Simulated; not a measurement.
Geometry relaxation, with input and output: CuSn₃ (part 1 of 3)

The run: geometry relaxation of CuSn₃ (8 atoms in the cell). Method and program: DFT PBE, scalar-relativistic, plane waves, PAW, no spin polarisation.

The structure derives from a Materials Project entry.

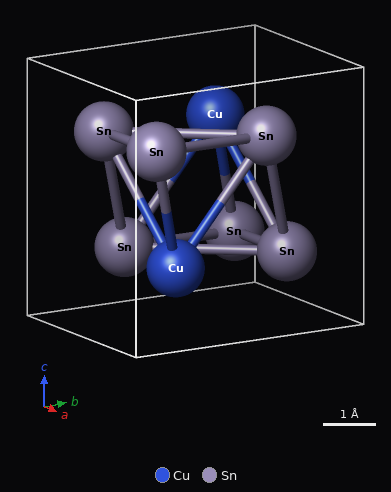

Figure 1. The starting structure (ball-and-stick view of the cell of the calculation, seen slightly off an axis). An atom can appear more than once, as a periodic image.

**Input**
```yaml
crystal:
  lattice:
    - [6.6228840908, 0.0, 0.0]
    - [-3.3114420454, 5.7355858689, 0.0]
    - [0.0, 0.0, 5.004808]
  atoms:
    - { symbol: Cu, position: [0.66666667, 0.33333333, 0.25] }
    - { symbol: Cu, position: [0.33333333, 0.66666667, 0.75] }
    - { symbol: Sn, position: [0.344679, 0.1723395, 0.75] }
    - { symbol: Sn, position: [0.8276605, 0.1723395, 0.75] }
    - { symbol: Sn, position: [0.8276605, 0.655321, 0.75] }
    - { symbol: Sn, position: [0.655321, 0.8276605, 0.25] }
    - { symbol: Sn, position: [0.1723395, 0.8276605, 0.25] }
    - { symbol: Sn, position: [0.1723395, 0.344679, 0.25] }
basis:
  ecutwfc: 420
kpoints:
  mp_grid: { grid: [6, 6, 8] }
hamiltonian:
  xc: pbe
scf:
  occupations: { method: gaussian, width: 0.1 }
output:
  forces: true
  stress: true
  eigenvalues: true
relax:
  adjacent_minimum: "off"
  f_tol: 0.005
  max_steps: 80
  cell: { stress_tol: 0.05 }
```

Run on 2 threads of Intel Xeon @ 2.70GHz, 189 GiB of memory available, shared host.

Launched with:
```bash
dft run input.yaml --threads 2 --pin off --max-ram 5120MiB --backend cpu --events-out ev --progress --plain --runs-dir out
```

**The program's output**
```
Engine: dft, x86_64-unknown-linux-gnu
Pseudopotentials: kind: paw
Pseudopotential: Cu, paw, valence charge 19, recommended cutoff 420 eV (normal), Cu.paw
Pseudopotential: Sn, paw, valence charge 14, recommended cutoff 420 eV (normal), Sn.paw
Functional definition: PBE
  parameter kappa = 0.804
  parameter beta = 0.06672455060314922
  exchange = pbe_x(kappa = kappa, mu = beta*pi^2/3)
  correlation = pbe_c(beta = beta)
Crystal: 8 atoms, lattice volume = 190.113 Å³
Basis set: ecut = 420 eV, 3689 PW (Γ), exchange–correlation on 90×90×72 points (8 copies of the dense FFT grid, shifted against one another)
Bands: 74, of which v1, the nominal top of the filled ones, is band 61 counted from 1 (60 counted from 0)
Symmetry: 24 space group operations
Space group: P63/mmc (ITA 194), of the structure as read, at distance tolerance 5.8e-5 Å
k-points: 35 of 288
Non-local potential: Cu, projectors of the file, l = 0: 3, l = 1: 2, l = 2: 3, l = 3: 1
Non-local potential: Sn, projectors of the file, l = 0: 2, l = 1: 2, l = 2: 2, l = 3: 2
PAW form: soft (Blöchl's): semilocal exchange-correlation on the pseudo side does not see the compensation charge
PAW one-centre angular grid: Cu, 590 points (default); XC on 64 Gauss nodes
PAW one-centre angular grid: Sn, 590 points (default); XC on 64 Gauss nodes
Initial density: superposition of atomic densities (neutral atoms: chi_scale 0, normalization atom), corrected by the library's trained network
Initial wavefunctions: pseudopotential atomic-orbital guess
Functional: x = pbe(κ = 0.804, μ = 0.2195149727645171), c = pbe(β = 0.06672455060314922)
SCF iter   1: F=—  HF=-49393.721420 eV  |F-HF|=—  |Δ(HF+E_count)|=         —  Δρ=1.69e-3  dr2=5.68e-3  ethr=1.77e-3  ⟨swp⟩=6.4  Hψ=10300  notcnv=0  defer=49
preconditioner: auto → Kerker (q_TF=auto, 2.534 Å⁻¹)  [metal: Δε(μ)=0.033 eV  Ē_g=16.827 eV  σ=0.100 eV  W_gap=0.19  n_scr=58 (ndim 8)  ℏωp=27.7 eV  f_vac=0.000  D(μ)=6.54/eV (n_scr^D=44)]
SCF iter   2: F=—  HF=-49393.721411 eV  |F-HF|=—  |Δ(HF+E_count)|=   9.43e-6  Δρ=8.67e-4  dr2=2.00e-3  ethr=4.65e-6  ⟨swp⟩=2.4  Hψ=4296  notcnv=0  defer=57
SCF iter   3: F=—  HF=-49393.721314 eV  |F-HF|=—  |Δ(HF+E_count)|=   9.71e-5  Δρ=6.77e-4  dr2=7.36e-4  ethr=1.64e-6  ⟨swp⟩=2.0  Hψ=3016  notcnv=0  defer=57
SCF iter   4: F=—  HF=-49393.721159 eV  |F-HF|=—  |Δ(HF+E_count)|=   1.55e-4  Δρ=8.04e-5  dr2=1.96e-5  ethr=6.03e-7  ⟨swp⟩=2.0  Hψ=3047  notcnv=0  defer=57
SCF iter   5: F=—  HF=-49393.721138 eV  |F-HF|=—  |Δ(HF+E_count)|=   2.08e-5  Δρ=3.73e-5  dr2=2.29e-6  ethr=1.61e-8  ⟨swp⟩=2.8  Hψ=4302  notcnv=0  defer=57
SCF iter   6: F=—  HF=-49393.721138 eV  |F-HF|=—  |Δ(HF+E_count)|=   4.58e-7  Δρ=1.06e-5  dr2=2.83e-7  ethr=1.88e-9  ⟨swp⟩=2.0  Hψ=4234  notcnv=0  defer=57
SCF iter   7: F=-49393.721138 eV  HF=-49393.721138 eV  |F-HF|=4.47e-8  |Δ(HF+E_count)|=   5.96e-9  Δρ=5.39e-6  dr2=5.15e-8  ethr=8.20e-11  ⟨swp⟩=10.1  Hψ=10669  notcnv=0
SCF 1 converged in 7 iterations: F = -49393.721138 eV  dr2 = 5.15e-8
  greatest PAW one-centre occupation: 1.000 electrons in one spin orbital (limit 2), on the Cu atom at site 1 (counted from 0), in its partial waves of l = 0
relax step   1: F+E_penalty+E_count = -49393.72113832 eV  Δ(F+E_penalty+E_count) = +0.000e0 eV  max|allowed force component| = 2.180e-1 eV/Å  Δτ_max = 0.0000 Å  P = +0.366 GPa  Ω = 190.113 Å³  (7 SCF iters, dr2 threshold 1.00e-7 eV, accepted)
Crystal: 8 atoms, lattice volume = 192.528 Å³
Basis set: ecut = 420 eV, 3761 PW (Γ), exchange–correlation on 90×90×72 points (8 copies of the dense FFT grid, shifted against one another)
Initial density: handed on by an earlier stage of this run
Initial wavefunctions: those handed on with the density
iter 1 solved again at ethr=7.97e-6 eV; its pass at ethr=3.10e-3 eV (dr2=9.72e-3 eV) is discarded
SCF iter   1: F=—  HF=-49393.744307 eV  |F-HF|=—  |Δ(HF+E_count)|=         —  Δρ=1.73e-3  dr2=9.60e-3  ethr=7.97e-6  ⟨swp⟩=2.2  Hψ=12693  notcnv=0
preconditioner: auto → Kerker (q_TF=auto, 2.529 Å⁻¹)  [metal: Δε(μ)=0.004 eV  Ē_g=16.800 eV  σ=0.100 eV  W_gap=0.02  n_scr=58 (ndim 8)  ℏωp=27.6 eV  f_vac=0.000  D(μ)=7.46/eV (n_scr^D=58)]
SCF iter   2: F=—  HF=-49393.743377 eV  |F-HF|=—  |Δ(HF+E_count)|=   9.29e-4  Δρ=1.05e-3  dr2=4.47e-3  ethr=7.87e-6  ⟨swp⟩=1.0  Hψ=2590  notcnv=0
SCF iter   3: F=—  HF=-49393.742732 eV  |F-HF|=—  |Δ(HF+E_count)|=   6.46e-4  Δρ=3.16e-4  dr2=4.66e-4  ethr=3.67e-6  ⟨swp⟩=2.0  Hψ=3049  notcnv=0
SCF iter   4: F=—  HF=-49393.742650 eV  |F-HF|=—  |Δ(HF+E_count)|=   8.17e-5  Δρ=2.13e-4  dr2=7.16e-5  ethr=3.82e-7  ⟨swp⟩=2.0  Hψ=3222  notcnv=0
SCF iter   5: F=—  HF=-49393.742639 eV  |F-HF|=—  |Δ(HF+E_count)|=   1.13e-5  Δρ=6.81e-5  dr2=1.07e-5  ethr=5.87e-8  ⟨swp⟩=2.1  Hψ=3445  notcnv=0
SCF iter   6: F=—  HF=-49393.742638 eV  |F-HF|=—  |Δ(HF+E_count)|=   4.58e-7  Δρ=1.77e-5  dr2=1.28e-6  ethr=8.78e-9  ⟨swp⟩=2.0  Hψ=3240  notcnv=0
SCF iter   7: F=-49393.742638 eV  HF=-49393.742638 eV  |F-HF|=2.54e-8  |Δ(HF+E_count)|=   1.32e-8  Δρ=4.09e-6  dr2=3.51e-8  ethr=6.56e-10  ⟨swp⟩=6.8  Hψ=10170  notcnv=0
SCF 2 converged in 7 iterations: F = -49393.742638 eV  dr2 = 3.51e-8
relax step   2: F+E_penalty+E_count = -49393.74263814 eV  Δ(F+E_penalty+E_count) = -2.150e-2 eV  max|allowed force component| = 8.079e-2 eV/Å  Δτ_max = 0.0481 Å  P = -0.152 GPa  Ω = 192.528 Å³  energy of the carried Pulay correction = -6.433e-4 eV  (7 SCF iters, dr2 threshold 8.00e-7 eV, accepted)
[... from here on the SCF iterations and repeated set-up lines of each step are left out, up to the last step ...]
SCF 3 converged in 6 iterations: F = -49393.764231 eV  dr2 = 6.42e-8
relax step   3: F+E_penalty+E_count = -49393.76423120 eV  Δ(F+E_penalty+E_count) = -2.159e-2 eV  max|allowed force component| = 2.682e-2 eV/Å  Δτ_max = 0.0016 Å  P = +0.046 GPa  Ω = 191.928 Å³  energy of the carried Pulay correction = -4.841e-4 eV  (6 SCF iters, dr2 threshold 8.00e-7 eV, accepted)
SCF 4 converged in 6 iterations: F = -49393.794116 eV  dr2 = 1.91e-7
relax step   4: F+E_penalty+E_count = -49393.79411584 eV  Δ(F+E_penalty+E_count) = -2.988e-2 eV  max|allowed force component| = 1.657e-2 eV/Å  Δτ_max = 0.0114 Å  P = +0.053 GPa  Ω = 192.368 Å³  energy of the carried Pulay correction = -6.010e-4 eV  (6 SCF iters, dr2 threshold 8.00e-7 eV, accepted)
SCF 5 converged in 6 iterations: F = -49393.827717 eV  dr2 = 4.20e-7
relax step   5: F+E_penalty+E_count = -49393.82771744 eV  Δ(F+E_penalty+E_count) = -3.360e-2 eV  max|allowed force component| = 1.074e-2 eV/Å  Δτ_max = 0.0140 Å  P = +0.107 GPa  Ω = 192.784 Å³  energy of the carried Pulay correction = -7.109e-4 eV  (6 SCF iters, dr2 threshold 8.00e-7 eV, accepted)
SCF 6 converged in 7 iterations: F = -49393.865216 eV  dr2 = 9.98e-8
relax step   6: F+E_penalty+E_count = -49393.86521639 eV  Δ(F+E_penalty+E_count) = -3.750e-2 eV  max|allowed force component| = 3.308e-3 eV/Å  Δτ_max = 0.0200 Å  P = +0.155 GPa  Ω = 193.485 Å³  energy of the carried Pulay correction = -8.962e-4 eV  (7 SCF iters, dr2 threshold 8.00e-7 eV, accepted)
SCF 7 converged in 8 iterations: F = -49393.996657 eV  dr2 = 8.20e-8
relax step   7: F+E_penalty+E_count = -49393.99665683 eV  Δ(F+E_penalty+E_count) = -1.314e-1 eV  max|allowed force component| = 4.079e-2 eV/Å  Δτ_max = 0.0493 Å  P = +0.130 GPa  Ω = 195.744 Å³  energy of the carried Pulay correction = -1.488e-3 eV  (8 SCF iters, dr2 threshold 8.00e-7 eV, accepted)
SCF 8 converged in 8 iterations: F = -49394.114726 eV  dr2 = 2.85e-7
relax step   8: F+E_penalty+E_count = -49394.11472602 eV  Δ(F+E_penalty+E_count) = -1.181e-1 eV  max|allowed force component| = 1.802e-1 eV/Å  Δτ_max = 0.0374 Å  P = +0.837 GPa  Ω = 195.940 Å³  energy of the carried Pulay correction = -1.539e-3 eV  (8 SCF iters, dr2 threshold 8.00e-7 eV, accepted)
SCF 9 converged in 7 iterations: F = -49394.124446 eV  dr2 = 5.98e-7
relax step   9: F+E_penalty+E_count = -49394.12444577 eV  Δ(F+E_penalty+E_count) = -9.720e-3 eV  max|allowed force component| = 8.074e-2 eV/Å  Δτ_max = 0.0288 Å  P = -0.727 GPa  Ω = 200.038 Å³  energy of the carried Pulay correction = -2.593e-3 eV  (7 SCF iters, dr2 threshold 8.00e-7 eV, accepted)
SCF 10 converged in 6 iterations: F = -49394.132729 eV  dr2 = 4.12e-7
relax step  10: F+E_penalty+E_count = -49394.13272900 eV  Δ(F+E_penalty+E_count) = -8.283e-3 eV  max|allowed force component| = 5.840e-3 eV/Å  Δτ_max = 0.0072 Å  P = -0.031 GPa  Ω = 197.829 Å³  energy of the carried Pulay correction = -2.028e-3 eV  (6 SCF iters, dr2 threshold 8.00e-7 eV, accepted)
SCF 11 converged in 7 iterations: F = -49394.132772 eV  dr2 = 5.81e-10
relax step  11: F+E_penalty+E_count = -49394.13277163 eV  Δ(F+E_penalty+E_count) = -4.263e-5 eV  max|allowed force component| = 2.401e-4 eV/Å  Δτ_max = 0.0008 Å  P = +0.001 GPa  Ω = 197.749 Å³  energy of the carried Pulay correction = -2.007e-3 eV  (7 SCF iters, dr2 threshold 2.13e-9 eV, accepted)
SCF 12 converged in 9 iterations: F = -49394.152727 eV  dr2 = 3.03e-11
relax step  12: F+E_penalty+E_count = -49394.15272722 eV  Δ(F+E_penalty+E_count) = -1.996e-2 eV  max|allowed force component| = 7.058e-4 eV/Å  Δτ_max = 0.0000 Å  P = +0.195 GPa  Ω = 197.749 Å³  stress off target by 3.07e-1 GPa  SCF on the basis re-selected at this cell (its energy is not comparable with the rows above)  (9 SCF iters)
SCF 13 converged in 6 iterations: F = -49394.155477 eV  dr2 = 1.98e-7
relax step  13: F+E_penalty+E_count = -49394.15547686 eV  Δ(F+E_penalty+E_count) = -2.750e-3 eV  max|allowed force component| = 4.183e-3 eV/Å  Δτ_max = 0.0050 Å  P = -0.018 GPa  Ω = 198.929 Å³  energy of the carried Pulay correction = -3.064e-4 eV  (6 SCF iters, dr2 threshold 2.36e-7 eV, accepted)
SCF 14 converged in 7 iterations: F = -49394.161103 eV  dr2 = 5.15e-8
relax step  14: F+E_penalty+E_count = -49394.16110259 eV  Δ(F+E_penalty+E_count) = -5.626e-3 eV  max|allowed force component| = 1.069e-3 eV/Å  Δτ_max = 0.0039 Å  P = -0.054 GPa  Ω = 199.471 Å³  energy of the carried Pulay correction = -4.393e-4 eV  (7 SCF iters, dr2 threshold 8.75e-8 eV, accepted)
SCF 15 converged in 7 iterations: F = -49394.184820 eV  dr2 = 2.21e-8
relax step  15: F+E_penalty+E_count = -49394.18481952 eV  Δ(F+E_penalty+E_count) = -2.372e-2 eV  max|allowed force component| = 2.035e-2 eV/Å  Δτ_max = 0.0109 Å  P = +0.003 GPa  Ω = 200.631 Å³  energy of the carried Pulay correction = -7.261e-4 eV  (7 SCF iters, dr2 threshold 5.01e-7 eV, accepted)
SCF 16 converged in 7 iterations: F = -49394.236654 eV  dr2 = 8.95e-8
relax step  16: F+E_penalty+E_count = -49394.23665422 eV  Δ(F+E_penalty+E_count) = -5.183e-2 eV  max|allowed force component| = 7.423e-2 eV/Å  Δτ_max = 0.0140 Å  P = +0.526 GPa  Ω = 202.037 Å³  energy of the carried Pulay correction = -1.053e-3 eV  (7 SCF iters, dr2 threshold 3.17e-7 eV, accepted)
SCF 17 converged in 7 iterations: F = -49394.347893 eV  dr2 = 5.63e-7
relax step  17: F+E_penalty+E_count = -49394.34789306 eV  Δ(F+E_penalty+E_count) = -1.112e-1 eV  max|allowed force component| = 2.084e-1 eV/Å  Δτ_max = 0.0074 Å  P = +1.101 GPa  Ω = 202.984 Å³  energy of the carried Pulay correction = -1.254e-3 eV  (7 SCF iters, dr2 threshold 8.00e-7 eV, accepted)
SCF 18 converged in 8 iterations: F = -49394.447908 eV  dr2 = 2.60e-8
relax step  18: F+E_penalty+E_count = -49394.44790833 eV  Δ(F+E_penalty+E_count) = -1.000e-1 eV  max|allowed force component| = 3.701e-1 eV/Å  Δτ_max = 0.0143 Å  P = +1.505 GPa  Ω = 202.488 Å³  energy of the carried Pulay correction = -1.040e-3 eV  (8 SCF iters, dr2 threshold 8.00e-7 eV, accepted)
SCF 19 converged in 8 iterations: F = -49393.831693 eV  dr2 = 6.74e-8
relax step  19: F+E_penalty+E_count = -49393.83169299 eV  Δ(F+E_penalty+E_count) = +6.162e-1 eV  max|allowed force component| = 1.001e0 eV/Å  Δτ_max = 0.1942 Å  P = +0.310 GPa  Ω = 207.325 Å³  energy of the carried Pulay correction = -2.466e-3 eV  (8 SCF iters, dr2 threshold 8.00e-7 eV, rejected (line search))
SCF 20 converged in 12 iterations: F = -49394.530368 eV  dr2 = 3.04e-11
relax step  20: F+E_penalty+E_count = -49394.53036821 eV  Δ(F+E_penalty+E_count) = -8.246e-2 eV  max|allowed force component| = 2.831e-3 eV/Å  Δτ_max = 0.0432 Å  P = -0.406 GPa  Ω = 206.542 Å³  energy of the carried Pulay correction = -2.257e-3 eV  (12 SCF iters, accepted)
SCF 21 converged in 6 iterations: F = -49394.530383 eV  dr2 = 1.84e-7
relax step  21: F+E_penalty+E_count = -49394.53038297 eV  Δ(F+E_penalty+E_count) = -1.476e-5 eV  max|allowed force component| = 2.574e-3 eV/Å  Δτ_max = 0.0019 Å  P = +0.375 GPa  Ω = 203.576 Å³  energy of the carried Pulay correction = -1.369e-3 eV  (6 SCF iters, dr2 threshold 4.99e-7 eV, rejected (line search))
SCF 22 converged in 8 iterations: F = -49394.532896 eV  dr2 = 7.69e-11
relax step  22: F+E_penalty+E_count = -49394.53289629 eV  Δ(F+E_penalty+E_count) = -2.528e-3 eV  max|allowed force component| = 2.225e-4 eV/Å  Δτ_max = 0.0017 Å  P = +0.013 GPa  Ω = 204.988 Å³  energy of the carried Pulay correction = -1.784e-3 eV  (8 SCF iters, accepted)
SCF 23 converged in 9 iterations: F = -49394.584487 eV  dr2 = 2.18e-11
relax step  23: F+E_penalty+E_count = -49394.58448714 eV  Δ(F+E_penalty+E_count) = -5.159e-2 eV  max|allowed force component| = 2.593e-3 eV/Å  Δτ_max = 0.0000 Å  P = +0.483 GPa  Ω = 204.988 Å³  stress off target by 7.15e-1 GPa  SCF on the basis re-selected at this cell (its energy is not comparable with the rows above)  (9 SCF iters)
SCF 24 converged in 5 iterations: F = -49394.590509 eV  dr2 = 6.72e-7
relax step  24: F+E_penalty+E_count = -49394.59050892 eV  Δ(F+E_penalty+E_count) = -6.022e-3 eV  max|allowed force component| = 1.674e-3 eV/Å  Δτ_max = 0.0016 Å  P = +0.113 GPa  Ω = 206.922 Å³  energy of the carried Pulay correction = -4.869e-4 eV  (5 SCF iters, dr2 threshold 8.00e-7 eV, accepted)
SCF 25 converged in 6 iterations: F = -49394.590713 eV  dr2 = 6.37e-9
relax step  25: F+E_penalty+E_count = -49394.59071334 eV  Δ(F+E_penalty+E_count) = -2.044e-4 eV  max|allowed force component| = 3.102e-4 eV/Å  Δτ_max = 0.0002 Å  P = -0.003 GPa  Ω = 207.521 Å³  energy of the carried Pulay correction = -6.372e-4 eV  (6 SCF iters, dr2 threshold 6.48e-8 eV, accepted)
iter 1 solved again at ethr=7.13e-8 eV; its pass at ethr=3.10e-3 eV (dr2=8.70e-5 eV) is discarded
SCF iter   1: F=—  HF=-49394.590083 eV  |F-HF|=—  |Δ(HF+E_count)|=         —  Δρ=2.03e-4  dr2=1.94e-6  ethr=7.13e-8  ⟨swp⟩=3.7  Hψ=17607  notcnv=0
preconditioner: auto → LDOS  [metal: Δε(μ)=0.021 eV  Ē_g=16.974 eV  σ=0.100 eV  W_gap=0.12  n_scr=56 (ndim 8)  ℏωp=26.5 eV  f_vac=0.029  D(μ)=3.26/eV (n_scr^D=12)  β→1.0]
SCF iter   2: F=—  HF=-49394.591325 eV  |F-HF|=—  |Δ(HF+E_count)|=   1.24e-3  Δρ=3.27e-5  dr2=1.37e-6  ethr=1.59e-9  ⟨swp⟩=2.0  Hψ=4664  notcnv=0
SCF iter   3: F=—  HF=-49394.591325 eV  |F-HF|=—  |Δ(HF+E_count)|=   3.05e-7  Δρ=4.30e-5  dr2=2.25e-6  ethr=1.12e-9  ⟨swp⟩=2.0  Hψ=4728  notcnv=0
SCF iter   4: F=—  HF=-49394.591325 eV  |F-HF|=—  |Δ(HF+E_count)|=   9.58e-9  Δρ=1.81e-6  dr2=7.59e-9  ethr=1.12e-9  ⟨swp⟩=2.0  Hψ=4615  notcnv=0
SCF iter   5: F=—  HF=-49394.591325 eV  |F-HF|=—  |Δ(HF+E_count)|=   6.50e-8  Δρ=6.91e-7  dr2=7.95e-10  ethr=6.22e-12  ⟨swp⟩=2.3  Hψ=4358  notcnv=0
SCF iter   6: F=-49394.591325 eV  HF=-49394.591325 eV  |F-HF|=1.46e-11  |Δ(HF+E_count)|=    0.00e0  Δρ=1.17e-7  dr2=4.43e-11  ethr=1.00e-12  ⟨swp⟩=4.3  Hψ=10624  notcnv=0
SCF 26 converged in 6 iterations: F = -49394.591325 eV  dr2 = 4.43e-11
relax step  26: F+E_penalty+E_count = -49394.59132465 eV  Δ(F+E_penalty+E_count) = -6.113e-4 eV  max|allowed force component| = 2.348e-4 eV/Å  Δτ_max = 0.0000 Å  P = -0.004 GPa  Ω = 207.521 Å³  stress off target by 1.19e-2 GPa  SCF on the basis re-selected at this cell (its energy is not comparable with the rows above)  (6 SCF iters)
```

Timing: the PBE cell relaxation behind this (8 atoms in its input) took 11 min of wall time on 2 threads of Intel Xeon at 2.7 GHz. The machine was shared with other jobs. The program was a development build.
